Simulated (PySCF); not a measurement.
**revPBE/aug-cc-pVTZ run of CO (carbon monoxide)**

Aim: the vertical ionisation energy of CO (carbon monoxide) at revPBE/aug-cc-pVTZ, from 2 runs. 

The results are computed with PySCF 2.14.0.

2 further runs of the same task are left out: 2 set aside as unsound or not needed. Runs told in other sessions of the task aren't counted.

**What was measured.**

From NIST CCCBDB, for the gas: vertical ionisation energy 14.01 eV; dipole moment 0.11 D.

How close the calculation comes is told below.

## Step 1: Starting point

CO: 2 atoms, total charge 0, spin state singlet. SMILES: `[C-]#[O+]`. The coordinates come from a PBE0-D4/def2-TZVP relaxation.

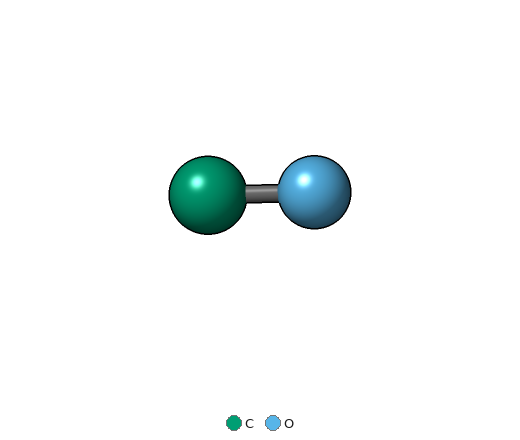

The structure, seen from a chosen angle (carbon teal, oxygen blue).

## Step 2: The energy at revPBE/aug-cc-pVTZ

Input file input.py:

```python
from pyscf import gto, dft

system = gto.Mole()
system.atom = [
    ('C', (0.479900, -0.155100, 0.247200)),
    ('O', (-0.479900, 0.155100, -0.247200)),
]
system.spin = 0
system.charge = 0
system.basis = 'aug-cc-pvtz'
system.verbose = 3
system.max_memory = 1860
system.build()

mf = dft.RKS(system)
mf.xc = 'revpbe'
mf.conv_tol = 1e-10
mf.grids.level = 5
mf.kernel()
if not mf.converged:
    mf = mf.newton().run(mf.mo_coeff, mf.mo_occ)

e_tot = mf.e_tot
print('Final energy', e_tot)
```

Command:

```console
$ OMP_NUM_THREADS=1 python input.py
```

Standard output:

```text
converged SCF energy = -113.326097211777
Final energy -113.32609721177744
```

Run time: 7.5 s. Hardware: 1 thread of Arm Neoverse N1, shared host; peak memory 0.42 GiB.

## Step 3: The doublet cation, same level

Input file geometry.xyz:

```xyz
2
CO
C      0.479900    -0.155100     0.247200
O     -0.479900     0.155100    -0.247200
```

Input file run.py:

```python
from pyscf import gto, dft

molecule = gto.Mole()
molecule.atom = 'geometry.xyz'
molecule.max_memory = 1860
molecule.charge = 1
molecule.verbose = 4
molecule.spin = 1
molecule.basis = 'aug-cc-pvtz'
molecule.build()

mf = dft.UKS(molecule, xc='revpbe')
mf.grids.level = 5
mf.conv_tol = 1e-10
mf.kernel()
if not mf.converged:
    mf = mf.newton().run(mf.mo_coeff, mf.mo_occ)

energy = mf.e_tot
print('E(%s) = %.9f' % ('REVPBE', energy))
```

Command:

```console
$ OMP_NUM_THREADS=1 python run.py
```

Standard output:

```text
PySCF version 2.14.0

[INPUT] num. atoms = 2
[INPUT] num. electrons = 13
[INPUT] charge = 1
[INPUT] spin (= nelec alpha-beta = 2S) = 1
[INPUT] symmetry False subgroup None
[INPUT] Mole.unit = angstrom
[INPUT] Symbol           X                Y                Z      unit          X                Y                Z       unit  Magmom
[INPUT]  1 C      0.479900000000  -0.155100000000   0.247200000000 AA    0.906879567179  -0.293096521920   0.467140297992 Bohr   0.0
[INPUT]  2 O     -0.479900000000   0.155100000000  -0.247200000000 AA   -0.906879567179   0.293096521920  -0.467140297992 Bohr   0.0

nuclear repulsion = 22.6117833039058
number of shells = 26
number of NR pGTOs = 116
number of NR cGTOs = 92
basis = aug-cc-pvtz
ecp = {}

******** <class 'pyscf.dft.uks.UKS'> ********
method = UKS
initial guess = minao
damping factor = 0
level_shift factor = 0
DIIS = <class 'pyscf.scf.diis.CDIIS'>
diis_start_cycle = 1
diis_space = 8
diis_damp = 0
SCF conv_tol = 1e-10
SCF conv_tol_grad = None
SCF max_cycles = 50
direct_scf = True
direct_scf_tol = 1e-13
number electrons alpha = 7  beta = 6
XC library pyscf.dft.libxc version 7.0.0
    S. Lehtola, C. Steigemann, M. J.T. Oliveira, and M. A.L. Marques.,  SoftwareX 7, 1–5 (2018)
XC functionals = revpbe
    Y. Zhang and W. Yang.,  Phys. Rev. Lett. 80, 890 (1998)
    J. P. Perdew, K. Burke, and M. Ernzerhof.,  Phys. Rev. Lett. 77, 3865 (1996)
    J. P. Perdew, K. Burke, and M. Ernzerhof.,  Phys. Rev. Lett. 78, 1396 (1997)
radial grids:
    Treutler-Ahlrichs [JCP 102, 346 (1995); DOI:10.1063/1.469408] (M4) radial grids

becke partition: Becke, JCP 88, 2547 (1988); DOI:10.1063/1.454033
pruning grids: <function nwchem_prune>
grids dens level: 5
symmetrized grids: False
atomic radii adjust function: <function treutler_atomic_radii_adjust>
small_rho_cutoff = 0
Set gradient conv threshold to 1e-05
tot grids = 85960
init E= -113.499153374498
[... the frontier-level lines of each cycle are left out ...]

cycle= 1 E= -112.664486860428  delta_E= 0.835  |g|= 0.567  |ddm|= 0.844
cycle= 2 E= -109.915389556319  delta_E= 2.75  |g|=  2.5  |ddm|= 1.14
cycle= 3 E= -112.817620029255  delta_E= -2.9  |g|= 0.0642  |ddm|= 0.964
cycle= 4 E= -112.81903782336  delta_E= -0.00142  |g|= 0.034  |ddm|= 0.0491
cycle= 5 E= -112.819467140465  delta_E= -0.000429  |g|= 0.00406  |ddm|= 0.017
cycle= 6 E= -112.819495329724  delta_E= -2.82e-05  |g|= 0.00197  |ddm|= 0.00605
cycle= 7 E= -112.81950344387  delta_E= -8.11e-06  |g|= 0.000498  |ddm|= 0.00401
cycle= 8 E= -112.819504152363  delta_E= -7.08e-07  |g|= 0.000103  |ddm|= 0.00146
cycle= 9 E= -112.819504158955  delta_E= -6.59e-09  |g|= 2.92e-05  |ddm|= 0.00013
cycle= 10 E= -112.819504159198  delta_E= -2.43e-10  |g|= 1.11e-05  |ddm|= 8.97e-06
cycle= 11 E= -112.819504159243  delta_E= -4.51e-11  |g|= 1.48e-06  |ddm|= 4.68e-06
Extra cycle  E= -112.819504159233  delta_E= 1.04e-11  |g|= 5.62e-06  |ddm|= 2.51e-06
converged SCF energy = -112.819504159233  <S^2> = 0.764564  2S+1 = 2.0145114
E(REVPBE) = -112.819504159
```

It took 14 s on 1 thread of Arm Neoverse N1, shared host; peak memory 0.43 GiB.

## Step 4: What came out

Level: revPBE/aug-cc-pVTZ.

```
                                          quantity          value
                          singlet CO: total energy  -113.32610 Eh
                         singlet CO: dipole moment         0.24 D
                           singlet CO: HOMO energy       -8.99 eV
                           singlet CO: LUMO energy       -1.87 eV
                         singlet CO: HOMO–LUMO gap        7.12 eV
                      doublet cation: total energy  -112.81950 Eh
doublet cation: HOMO energy (highest over α and β)      -21.78 eV
 doublet cation: LUMO energy (lowest over α and β)      -18.18 eV
                              doublet cation: ⟨S²⟩          0.765
vertical ionisation energy (to the doublet cation)      13.785 eV
```

In words: The vertical ionisation energy comes to 13.79 eV (318 kcal/mol). The negative HOMO energy of the first species, 8.99 eV, lies 4.79 eV below that difference. The measured vertical value is 14.01 eV (NIST CCCBDB): this level is 0.22 eV (1.6 %) too low. At revPBE/aug-cc-pVTZ: Experiment gives 0.11 D for the dipole moment (NIST CCCBDB), so the computed value is 0.13 D (119 %) too high.
